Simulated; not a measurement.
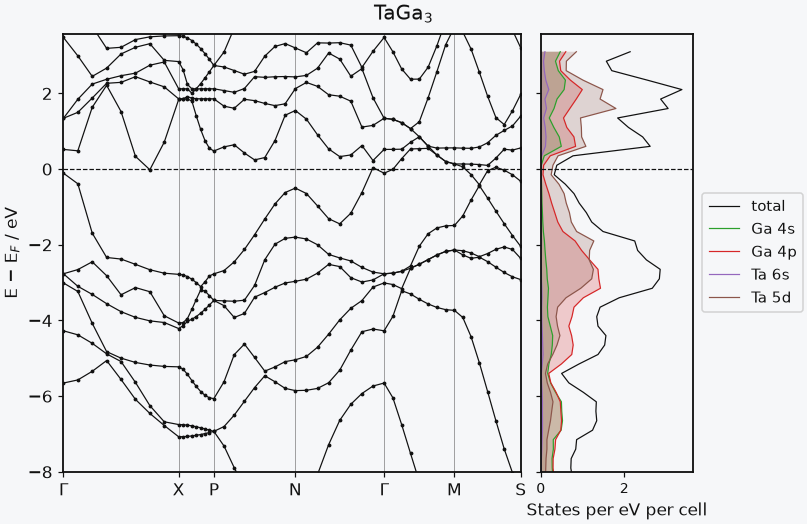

Band structure and density of states. Energies are counted from the Fermi level. The path runs straight from each named point to the next. The partial curves are projected on Löwdin-orthogonalised atomic shells.

Q: Which Bravais lattice do the labels of the path belong to?

A: A body-centred tetragonal lattice: the path Γ–X–P–N–Γ–M–S runs through the special points of its Brillouin zone.

Structure: TaGa₃, space group I4/mmm (No. 139), 4 atoms in the cell, a database entry, rescaled.

Computed with an electronic-structure code: DFT with r2SCAN, PAW plane waves, no spin polarisation, 7×7×6 k mesh, 500 eV cutoff.

Q: Does this material conduct, going by its bands?

A: A metal: bands cross the Fermi level along this path.

Q: Which states dominate at the Fermi level?

A: By projected weight, the states within 0.3 eV of the Fermi level are Ta 5d (80 %) and Ga 4p (20 %).

Spin-orbit coupling is left out, which matters for Ta.

Run time: the run behind this (4 atoms in its input) took 69 s on one thread (processor not recorded). The program was a development build.
